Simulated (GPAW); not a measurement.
# Li2O (Fm-3m): the Li K absorption edge, part 2 of 4

How does the Li K edge of Li2O (Fm-3m) move when the bonds are compressed or stretched?

GPAW 26.7.0; X-ray absorption from dipole matrix elements to empty bands, plane-wave PAW LDA.

So far. Step 2 (The field without a hole): The mesh shows a gap of 4.90 eV, so the hole is first treated in a charged cell, without the excited electron.

## Step 4: Spectrum with FCH, Li atom 2

The holes are 5.6 Å apart. In GPAW the data set carries the hole's charge, so charge=0 means a charged cell and charge=-1 a neutral one. The excited electron is left out and a uniform background balances the charge. After the field has converged, empty bands are computed with the density fixed and the dipole matrix elements are summed.

The absorber has 4 O at 2.00 Å (tetrahedral, site symmetry -43m).

xas.py reads:

```python
import numpy as np
from ase import Atoms
from ase.parallel import parprint, paropen
from gpaw import GPAW, PW, FermiDirac, Mixer, MixerDif, setup_paths
from gpaw.test import gen
setup_paths.insert(0, '.')
gen('Li', name='fch1s', xcname='LDA', corehole=(1, 0, 1), write_xml=True)
from gpaw.mpi import world
world.barrier()

atoms = Atoms('O6Li12',
    cell=[[-2.305, -2.305, -4.61],
     [-2.305, -2.305, 4.61],
     [-2.305, 4.61, 2.305]],
    scaled_positions=[[0, 0, 0],
     [0.66666667, 0, 0.33333333],
     [0.5, 0.5, 0],
     [0.33333333, 0, 0.66666667],
     [0.16666667, 0.5, 0.33333333],
     [0.83333333, 0.5, 0.66666667],
     [0.875, 0.625, 0],
     [0.54166667, 0.625, 0.33333333],
     [0.375, 0.125, 0],
     [0.20833333, 0.625, 0.66666667],
     [0.04166667, 0.125, 0.33333333],
     [0.70833333, 0.125, 0.66666667],
     [0.625, 0.875, 0],
     [0.29166667, 0.875, 0.33333333],
     [0.125, 0.375, 0],
     [0.95833333, 0.875, 0.66666667],
     [0.79166667, 0.375, 0.33333333],
     [0.45833333, 0.375, 0.66666667]],
    pbc=True)
atoms.calc = calc = GPAW(legacy_gpaw=True, mode=PW(500, force_complex_dtype=True), xc='LDA', setups={6: 'fch1s'},
    kpts={'size': (4, 3, 4), 'gamma': True}, occupations=FermiDirac(0.02),
    charge=0, mixer=Mixer(0.1, 5, 50), maxiter=150,
    convergence={'density': 0.0001, 'eigenstates': 1e-6}, txt='scf.txt')
energy = atoms.get_potential_energy() + calc.get_reference_energy()
ef = calc.get_fermi_level()
out = dict(energy=energy, fermi=ef, forces=atoms.get_forces().tolist())
parprint(f'all-electron energy {energy:.4f} eV, Fermi level {ef:.4f} eV')
ev = np.array([[calc.get_eigenvalues(k, s) for k in range(len(calc.get_ibz_k_points()))] for s in range(calc.get_number_of_spins())])
out['homo'], out['lumo'], out['counts'] = ev[ev < ef].max(), ev[ev > ef].min(), sorted(set((ev < ef).sum((0, 2)).tolist()))
out['filled'] = (ev[:, 0] < ef).sum(1).tolist()

from ase.units import Ha
from gpaw.xas import dipole_matrix_elements
nb = int(calc.get_number_of_electrons() / 2) + 90
top, nb = nb, nb + 8 + nb // 12
nscf = calc.fixed_density(kpts={'size': (5, 5, 5), 'gamma': True}, nbands=nb,
    convergence={'bands': top, 'eigenstates': 5e-3}, maxiter=60, txt='nscf.txt')
cell = atoms.cell.array
ops = [cell.T @ U.T @ np.linalg.inv(cell.T) for U in nscf.wfs.kd.symmetry.op_scc]
filled = [24]  # bands filled in the ground state, by spin
E = np.arange(-6, 34, 0.1)
fwhm = np.interp(E, [4, 25], [0.9, 3.5])
Y, X, zero, highest = 0, 0, 1e9, 1e9
for spin in range(nscf.get_number_of_spins()):
    wfs = nscf.wfs
    mine = wfs.bd.get_slice()  # this rank's bands
    A = dipole_matrix_elements(wfs.setups[6])
    eps = np.zeros((wfs.kd.nibzkpts, nb))
    d = np.zeros((3, A.shape[1], wfs.kd.nibzkpts, nb), complex)
    for kpt in wfs.kpt_u:
        if kpt.s == spin and 6 in kpt.P_ani:
            eps[kpt.k, mine] = kpt.eps_n * Ha
            d[:, :, kpt.k, mine] = (kpt.weight * wfs.nspins / 2) ** 0.5 * np.inner(A, kpt.P_ani[6])
    world.sum(eps)
    world.sum(d)
    T = np.einsum('amkn,bmkn->abkn', d, d.conj()).real
    T = sum(np.einsum('ai,ijkn,bj->abkn', R, T, R) for R in ops) / len(ops)
    empty = np.ones_like(eps, bool) & (np.arange(nb) >= filled[spin])
    zero, highest = min(zero, eps[empty].min()), min(highest, eps[:, top - 1].min())
    lines = [(eps, T, empty)] if spin == 0 else lines + [(eps, T, empty)]
for eps, T, empty in lines:
    f = np.einsum('aakn->akn', T).reshape(3, -1)
    x = eps.ravel() - zero
    w = np.interp(x, E, fwhm) / 2.35482
    g = np.exp(-0.5 * ((E[:, None] - x) / w) ** 2) / (w * (2 * np.pi) ** 0.5)
    Y = Y + (f * empty.ravel()) @ g.T
    X = X + (f * ~empty.ravel()) @ g.T
out.update(E=E.round(2).tolist(), xas=Y.tolist(), xes=X.tolist(), zero=zero, valid=highest - zero, nk=len(eps), nb=nb)
for i in range(0, len(E), 10):
    parprint(f'{E[i]:7.2f}', *(f'{v:10.3e}' for v in Y[:, i]))
import json
with paropen('out.json', 'w') as f:
    json.dump(out, f)
```

Launch:

```bash
$ OMP_NUM_THREADS=1 mpirun -n 4 gpaw python xas.py
```

Numbers of over 12 decimals in the logs are rounded to 6 here.

The log of the run:

```text
Input parameters:
  convergence: {density: 0.0001,
                eigenstates: 1e-06}
  kpts: {gamma: True,
         size: (4, 3, 4)}
  maxiter: 150
  mixer: {backend: pulay,
          beta: 0.1,
          method: separate,
          nmaxold: 5,
          weight: 50}
  mode: {ecut: 500.0,
         force_complex_dtype: True,
         name: pw}
  occupations: {fixmagmom: False,
                name: fermi-dirac,
                width: 0.02}
  setups: {6: fch1s}

Initialize ...

[... PAW data sets ...]

Reference energy: -14495.365362  # eV

Spin-paired calculation

[... convergence settings ...]
Symmetries present (total): 2
  [... symmetry matrices ...]

48 k-points: 4 x 3 x 4 Monkhorst-Pack grid + [1/8,0.000000,1/8]
17 k-points in the irreducible part of the Brillouin zone
       k-points in crystal coordinates                weights
   0:     0.00000000    0.00000000    0.00000000          1/48
   1:     0.00000000    0.00000000    0.25000000          2/48
   2:     0.00000000    0.00000000    0.50000000          1/48
   3:     0.00000000    0.33333333    0.00000000          2/48
   4:     0.00000000    0.33333333    0.25000000          4/48
   5:     0.00000000    0.33333333    0.50000000          2/48
   6:     0.25000000   -0.33333333    0.00000000          4/48
   7:     0.25000000   -0.33333333    0.50000000          4/48
   8:     0.25000000    0.00000000    0.00000000          4/48
   9:     0.25000000    0.00000000    0.50000000          4/48
          ...
  16:     0.50000000    0.33333333    0.50000000          4/48

Wave functions: Plane wave expansion
  Cutoff energy: 500.000 eV
  Number of coefficients (min, max): 3710, 3747
  Pulay-stress correction: 0.000000 eV/Ang^3 (de/decut=0.000000)
  Using FFTW library
  Wavefunction extrapolation:
    Improved wavefunction reuse through dual PAW basis

Occupation numbers: Fermi-Dirac:
  width: 0.0200  # eV

Eigensolver
   Davidson(niter=2)

Densities:
  Coarse grid: 30*30*30 grid
  Fine grid: 60*60*60 grid
  Total Charge: 1.000000

Density mixing:
  Method: separate
  Backend: pulay
  Linear mixing parameter: 0.1
  old densities: 5
  Width of damping distribution: 1.1
  Damping of long wavelength oscillations: 50

[... Hamiltonian set-up ...]
Number of atoms: 18
Number of atomic orbitals: 72
Number of bands in calculation: 33
Number of valence electrons: 48
Bands to converge: occupied

... initialized

Initializing position-dependent things.

Density initialized from atomic densities
Creating initial wave functions:
  33 bands from LCAO basis set

                Li

              Li
                LiO  Li
                   O
         Li O Li    Li O
             Li Li
              LiO   Li
                  O
             Li

Atomic positions and initial magnetic moments

Positions:
   0 O      0.000000    0.000000    0.000000    ( 0.0000,  0.0000,  0.0000)
   1 O     -2.305000   -0.000000   -2.305000    ( 0.0000,  0.0000,  0.0000)
   2 O     -2.305000   -2.305000    0.000000    ( 0.0000,  0.0000,  0.0000)
   3 O     -2.305000    2.305000    0.000000    ( 0.0000,  0.0000,  0.0000)
   4 O     -2.305000   -0.000000    2.305000    ( 0.0000,  0.0000,  0.0000)
   5 O     -4.610000    0.000000    0.000000    ( 0.0000,  0.0000,  0.0000)
   6 Li    -3.457500   -3.457500   -1.152500    ( 0.0000,  0.0000,  0.0000)
[...]
15 Li    -5.762500   -1.152500    1.152500    ( 0.0000,  0.0000,  0.0000)
  16 Li    -3.457500   -1.152500   -1.152500    ( 0.0000,  0.0000,  0.0000)
  17 Li    -3.457500    1.152500    1.152500    ( 0.0000,  0.0000,  0.0000)

Unit cell:
           periodic     x           y           z      points  spacing
  1. axis:    yes   -2.305000   -2.305000   -4.610000    30     0.1558
  2. axis:    yes   -2.305000   -2.305000    4.610000    30     0.1774
  3. axis:    yes   -2.305000    4.610000    2.305000    30     0.1630

  Lengths:   5.646074   5.646074   5.646074
  Angles:   80.405932 120.000000 109.471221

Effective grid spacing dv^(1/3) = 0.1759

iter:   1  -108.853102
iter:   2  -107.827190   -1.44  -0.86
iter:   3  -106.782269   -1.44  -0.94
iter:   4  -106.666170   -1.48  -1.12
iter:   5  -106.613027   -2.26  -1.64
iter:   6  -106.599224   -2.80  -2.05
iter:   7  -106.583698   -3.04  -2.20
iter:   8  -106.584136c  -3.83  -2.59
iter:   9  -106.582747c  -4.29  -2.74
iter:  10  -106.582733c  -5.00  -3.21
iter:  11  -106.582714c  -6.50c -3.24
iter:  12  -106.582697c  -5.88  -3.34
iter:  13  -106.582689c  -6.50c -3.81
iter:  14  -106.582689c  -7.97c -4.15c

Converged after 14 iterations.

Dipole moment: (-0.542048, -0.542048, -0.930727) |e|*Ang

Energy contributions relative to reference atoms: (reference = -14495.365362)

Kinetic:        +69.267283
Potential:      -76.495084
External:        +0.000000
XC:             -99.484205
Entropy (-ST):   -0.000000
Local:           +0.129318
SIC:             +0.000000
--------------------------
Free energy:   -106.582689
Extrapolated:  -106.582689

Showing only first 2 kpts
 Kpt  Band  Eigenvalues  Occupancy
  0    22      1.43347    2.00000
  0    23      1.43533    2.00000
  0    24      6.01858    0.00000
  0    25      7.65565    0.00000

  1    22      1.12774    2.00000
  1    23      1.34322    2.00000
  1    24      6.43079    0.00000
[...]
Fermi level: 2.72309

Gap: 4.248 eV
Transition (v -> c):
  (s=0, k=0, n=23, [0.00, 0.00, 0.00]) -> (s=0, k=2, n=24, [0.00, 0.00, 0.50])
Direct/indirect transitions are different
Direct gap: 4.392 eV
Transition at: (s=0, k=2, n=23, [0.00, 0.00, 0.50])

Forces in eV/Ang:
  0 O     1.26878    1.26878   -1.27553
  1 O    -0.01626   -0.00400    0.01471
  2 O    -1.24950   -1.24950   -1.27240
  3 O    -0.00400   -0.01626    0.01471
  4 O     1.37805   -1.34245    1.24473
  5 O    -1.34245    1.37805    1.24473
  6 Li   -0.07094   -0.07094    0.08170
[...]
15 Li   -0.03558   -0.68364    0.03343
 16 Li    0.16759    0.55001   -0.16717
 17 Li    0.55001    0.16759   -0.16717
Scalar-relativistic atomic LDA calculation for Li (Lithium, Z=3)
Core hole in 1s state (1s occupation: 1.0)
300 radial gridpoints.
|------------------------------------------------|
|------------------------------------------------|
[... the atom generator's iteration count ...]

Energy contributions:
-------------------------
Kinetic:       +4.802428
XC:            -0.868730
Potential:     -8.792701
-------------------------
Total:         -4.859003

state      eigenvalue         ekin         rmax
-----------------------------------------------
1s^1.0 :    -3.111117     4.172383        0.342
2s^1.0 :    -0.451969     0.630045        2.146
2p^0.0 :    -0.373048     0.566752        1.896
-----------------------------------------------
(units: Bohr and Hartree)

Generating PAW setup
Kinetic energy of the core from tauc = 4.172937
Cutoffs:
rc(s)=2.000
rc(p)=2.000
rc(d)=2.000
rc(vbar)=1.800
rc(comp)=2.000
rc(nct)=2.000

Kinetic energy of the core states: 4.172383
Charge: 1.0
Core electrons: 1.0
Valence electrons: 1.0
Pseudo-core charge: 0.040575
Shape function alpha=2.500
Pseudo-electron charge 1.068451
state    eigenvalue         norm
--------------------------------
2s(1) :    -0.451969     1.027876
*s    :     0.548031
2p(0) :    -0.373048     0.945113
*p    :     0.626952
*d    :     0.000000
--------------------------------

Diagonalizing with gridspacing h=0.050

state   all-electron     PAW
-------------------------------
2s:      -0.451969    -0.451984
2p:      -0.373048    -0.373160
*d:                   -0.093511
*f:                   -0.020693
-------------------------------
all-electron energy -14601.9481 eV, Fermi level 2.7231 eV
[...]
31.00  7.513e-04  7.513e-04  7.641e-04
  32.00  7.803e-04  7.803e-04  7.889e-04
  33.00  7.961e-04  7.961e-04  7.906e-04
```

Run time: 93 s. Hardware: 4 MPI ranks of Arm Neoverse V1, shared host; peak memory 0.43 GiB; 6.2 min of CPU time.

The Li K spectrum, Li atom 2, full core hole (charged cell) (energy from the lowest empty level; intensity scaled to a mean of 1 over the first 20 eV):

```csv
E (eV),intensity
-2.0,0.00
-0.5,0.04
1.0,1.33
2.5,1.04
4.0,0.90
5.5,2.95
7.0,1.01
8.5,0.42
10.0,0.34
11.5,0.72
13.0,0.81
14.5,0.62
16.0,0.90
17.5,1.01
19.0,0.72
20.5,0.47
22.0,0.31
23.5,0.25
25.0,0.26
26.5,0.23
28.0,0.20
29.5,0.21
```

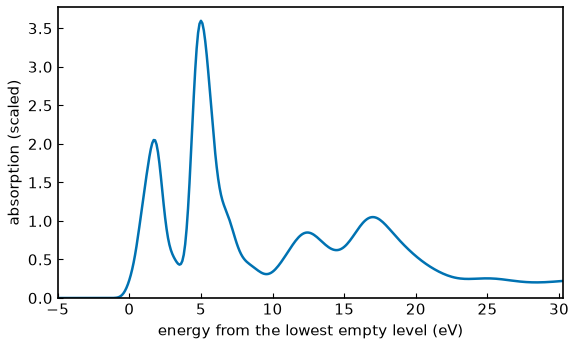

The Li K edge, Li atom 2, full core hole (charged cell): main maxima at 1.7, 5.0 and 17.0 eV.

Main maxima below 24 eV (height): 1.7 eV (2.05), 5.0 eV (3.60), 12.4 eV (0.85) and 17.0 eV (1.05). A K edge sees empty p states on the absorber.

The hole costs E(hole) − E(ground) = 52.72 eV, and the lowest empty level of the hole cell on the spectrum's mesh lies at 5.82 eV, which puts the zero at 58.54 eV. One term is added: -3.34 eV, since the hole is spin-paired here and a spin-polarised one costs that much less in the free atom (computed apart). The photon energy is then 55.20 eV. The tabulated edge of the element is 54.7 eV. The functional and the charged cell's background leave an error in such absolute values: in the free atom LDA prices this hole 1.0 eV below PBE (computed apart), and PBE is itself good to a few eV.

## Step 5: Reference energy of the supercell

The cell changes for the next run, so it gets a reference energy of its own.

The cell differs from the one that the last finished run ended in (a 5.646 → 5.531 Å, b 5.646 → 5.531 Å, c 5.646 → 5.531 Å).

scf.py reads:

```python
import numpy as np
from ase import Atoms
from ase.parallel import parprint, paropen
from gpaw import GPAW, PW, FermiDirac, Mixer, MixerDif, setup_paths
from gpaw.test import gen
setup_paths.insert(0, '.')
gen('Li', name='nch1s', xcname='LDA', corehole=(1, 0, 0), write_xml=True)
from gpaw.mpi import world
world.barrier()

atoms = Atoms('O6Li12',
    cell=[[-2.25794598, -2.25794598, -4.51589196],
     [-2.25794598, -2.25794598, 4.51589196],
     [-2.25794598, 4.51589196, 2.25794598]],
    scaled_positions=[[0, 0, 0],
     [0.66666667, 0, 0.33333333],
     [0.5, 0.5, 0],
     [0.33333333, 0, 0.66666667],
     [0.16666667, 0.5, 0.33333333],
     [0.83333333, 0.5, 0.66666667],
     [0.875, 0.625, 0],
     [0.54166667, 0.625, 0.33333333],
     [0.375, 0.125, 0],
     [0.20833333, 0.625, 0.66666667],
     [0.04166667, 0.125, 0.33333333],
     [0.70833333, 0.125, 0.66666667],
     [0.625, 0.875, 0],
     [0.29166667, 0.875, 0.33333333],
     [0.125, 0.375, 0],
     [0.95833333, 0.875, 0.66666667],
     [0.79166667, 0.375, 0.33333333],
     [0.45833333, 0.375, 0.66666667]],
    pbc=True)
atoms.calc = calc = GPAW(legacy_gpaw=True, mode=PW(500, force_complex_dtype=True), xc='LDA', setups={6: 'nch1s'},
    kpts={'size': (4, 3, 4), 'gamma': True}, occupations=FermiDirac(0.02),
    charge=0, mixer=Mixer(0.1, 5, 50), maxiter=150,
    convergence={'density': 0.0001, 'eigenstates': 1e-6}, txt='scf.txt')
energy = atoms.get_potential_energy() + calc.get_reference_energy()
ef = calc.get_fermi_level()
out = dict(energy=energy, fermi=ef, forces=atoms.get_forces().tolist())
parprint(f'all-electron energy {energy:.4f} eV, Fermi level {ef:.4f} eV')
ev = np.array([[calc.get_eigenvalues(k, s) for k in range(len(calc.get_ibz_k_points()))] for s in range(calc.get_number_of_spins())])
out['homo'], out['lumo'], out['counts'] = ev[ev < ef].max(), ev[ev > ef].min(), sorted(set((ev < ef).sum((0, 2)).tolist()))
out['filled'] = (ev[:, 0] < ef).sum(1).tolist()
import json
with paropen('out.json', 'w') as f:
    json.dump(out, f)
```

Launch:

```bash
$ OMP_NUM_THREADS=1 mpirun -n 4 gpaw python scf.py
```

The log of the run:

```text
Input parameters:
  convergence: {density: 0.0001,
                eigenstates: 1e-06}
  kpts: {gamma: True,
         size: (4, 3, 4)}
  maxiter: 150
  mixer: {backend: pulay,
          beta: 0.1,
          method: separate,
          nmaxold: 5,
          weight: 50}
  mode: {ecut: 500.0,
         force_complex_dtype: True,
         name: pw}
  occupations: {fixmagmom: False,
                name: fermi-dirac,
[...]
--------------------------------
2s(1) :    -0.105610     0.995217
*s    :     0.894390
2p(0) :    -0.041382     0.995581
*p    :     0.958618
*d    :     0.000000
--------------------------------

Diagonalizing with gridspacing h=0.050

state   all-electron     PAW
-------------------------------
2s:      -0.105610    -0.105589
2p:      -0.041382    -0.041286
*d:                    0.026692
*f:                    0.061621
-------------------------------
all-electron energy -14654.7031 eV, Fermi level 2.7796 eV
[key lines of the parts left out:]
Converged after 12 iterations.
Dipole moment: (0.000799, 0.000799, -0.001420) |e|*Ang
Free energy:    -91.949144
Fermi level: 2.77962
```

Run time: 17 s. Hardware: 4 MPI ranks; peak memory 0.27 GiB; 67 s of CPU time.

Reference energy: -14654.703 eV with the cores included.

## Step 6: Spectrum with FCH, Li atom 2

Shorter bonds are expected to push antibonding states and scattering resonances up, and longer ones down; the cell is scaled to test that.

Changed against the first core-hole run: volume scale from 1 to 0.94.

Edit xas.py of step 4 so:

```diff
@@ -11,5 +11,5 @@
 atoms = Atoms('O6Li12',
-    cell=[[-2.305, -2.305, -4.61],
-     [-2.305, -2.305, 4.61],
-     [-2.305, 4.61, 2.305]],
+    cell=[[-2.25794598, -2.25794598, -4.51589196],
+     [-2.25794598, -2.25794598, 4.51589196],
+     [-2.25794598, 4.51589196, 2.25794598]],
     scaled_positions=[[0, 0, 0],
@@ -47,3 +47,3 @@
 from gpaw.xas import dipole_matrix_elements
-nb = int(calc.get_number_of_electrons() / 2) + 90
+nb = int(calc.get_number_of_electrons() / 2) + 85
 top, nb = nb, nb + 8 + nb // 12
```

Launch:

```bash
$ OMP_NUM_THREADS=1 mpirun -n 4 gpaw python xas.py
```

The log of the run:

```text
Input parameters:
  convergence: {density: 0.0001,
                eigenstates: 1e-06}
  kpts: {gamma: True,
         size: (4, 3, 4)}
  maxiter: 150
  mixer: {backend: pulay,
          beta: 0.1,
          method: separate,
          nmaxold: 5,
          weight: 50}
  mode: {ecut: 500.0,
         force_complex_dtype: True,
         name: pw}
  occupations: {fixmagmom: False,
                name: fermi-dirac,
[...]
*p    :     0.626952
*d    :     0.000000
--------------------------------

Diagonalizing with gridspacing h=0.050

state   all-electron     PAW
-------------------------------
2s:      -0.451969    -0.451984
2p:      -0.373048    -0.373160
*d:                   -0.093511
*f:                   -0.020693
-------------------------------
all-electron energy -14602.5531 eV, Fermi level 3.1119 eV
[...]
32.00  6.818e-04  6.818e-04  6.935e-04
  33.00  7.138e-04  7.138e-04  7.252e-04
[key lines of the parts left out:]
Converged after 15 iterations.
Dipole moment: (-0.535230, -0.535230, -0.912264) |e|*Ang
Free energy:   -107.187722
Fermi level: 3.11193
```

Elapsed: 80 s, on 4 MPI ranks; peak memory 0.41 GiB.

```csv
E (eV),first run,this run
-2.0,0.00,0.00
-1.0,0.00,0.00
0.0,0.23,0.20
1.0,1.33,1.08
2.0,1.89,1.92
3.0,0.57,0.68
4.0,0.90,0.45
5.0,3.60,3.36
6.0,1.87,2.71
7.0,1.01,1.09
8.0,0.51,0.62
9.0,0.35,0.43
10.0,0.34,0.33
11.0,0.58,0.43
12.0,0.82,0.68
13.0,0.81,0.83
14.0,0.65,0.73
15.0,0.66,0.61
16.0,0.90,0.70
17.0,1.05,0.95
18.0,0.93,1.04
19.0,0.72,0.89
20.0,0.54,0.69
21.0,0.41,0.53
22.0,0.31,0.40
23.0,0.26,0.30
24.0,0.25,0.25
25.0,0.26,0.24
26.0,0.24,0.25
27.0,0.22,0.25
28.0,0.20,0.22
29.0,0.21,0.20
30.0,0.22,0.19
```

The scaled spectrum changes by 25 % r.m.s. A shift of +0.2 eV leaves 12 %. The highest intensity below 16 eV goes from 5.0 eV (3.60) to 5.3 eV (3.86).

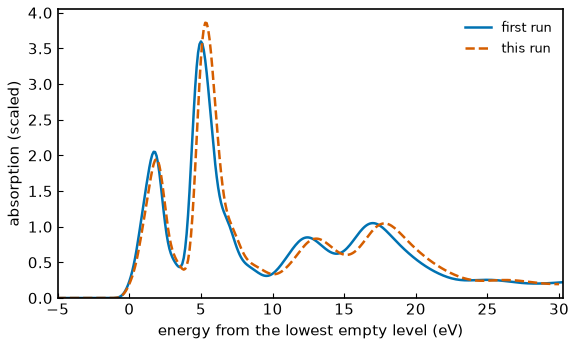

The effect of the change (volume scale from 1 to 0.94).

The photon energy of the zero moves by -0.09 eV.

## Step 7: Supercell without a hole, the energy reference

The cell changes for the next run, so it gets a reference energy of its own.

The cell differs from the one that the last finished run ended in (a 5.531 → 5.589 Å, b 5.531 → 5.589 Å, c 5.531 → 5.589 Å).

Edit scf.py of step 5 so:

```diff
@@ -11,5 +11,5 @@
 atoms = Atoms('O6Li12',
-    cell=[[-2.25794598, -2.25794598, -4.51589196],
-     [-2.25794598, -2.25794598, 4.51589196],
-     [-2.25794598, 4.51589196, 2.25794598]],
+    cell=[[-2.28171558, -2.28171558, -4.56343116],
+     [-2.28171558, -2.28171558, 4.56343116],
+     [-2.28171558, 4.56343116, 2.28171558]],
     scaled_positions=[[0, 0, 0],
```

Launch:

```bash
$ OMP_NUM_THREADS=1 mpirun -n 4 gpaw python scf.py
```

The log of the run:

```text
Input parameters:
  convergence: {density: 0.0001,
                eigenstates: 1e-06}
  kpts: {gamma: True,
         size: (4, 3, 4)}
  maxiter: 150
  mixer: {backend: pulay,
          beta: 0.1,
          method: separate,
          nmaxold: 5,
          weight: 50}
  mode: {ecut: 500.0,
         force_complex_dtype: True,
         name: pw}
  occupations: {fixmagmom: False,
                name: fermi-dirac,
[...]
--------------------------------
2s(1) :    -0.105610     0.995217
*s    :     0.894390
2p(0) :    -0.041382     0.995581
*p    :     0.958618
*d    :     0.000000
--------------------------------

Diagonalizing with gridspacing h=0.050

state   all-electron     PAW
-------------------------------
2s:      -0.105610    -0.105589
2p:      -0.041382    -0.041286
*d:                    0.026692
*f:                    0.061621
-------------------------------
all-electron energy -14654.7216 eV, Fermi level 2.5723 eV
[key lines of the parts left out:]
Converged after 12 iterations.
Dipole moment: (0.000804, 0.000804, -0.001269) |e|*Ang
Free energy:    -91.967664
Fermi level: 2.57230
```

It took 17 s on 4 MPI ranks; peak memory 0.27 GiB.

Reference energy: -14654.722 eV with the cores included.

[end of part 2 of 4]

[Banner, clock and machine lines of the logs are left out without a mark of their own.]

[Logs are printed without paths, hosts, clocks, repeated set-up lines and the standing remarks that a program may print on its own settings, such as how far it seeks lower states.]

[Hosts, paths, dates, database ids (printed as entryN), source tags and the programs' standing remarks are cut or masked in the printed files.]

[Lists of maxima count a maximum above −3 eV only where it reaches 4 % of the highest in the window and stands out from its surroundings by 2 % of it (1.5 % where it reaches 55 %); shoulders and weaker maxima are passed over, and of the rest the first, up to two pre-edge ones and the few strongest are named.]
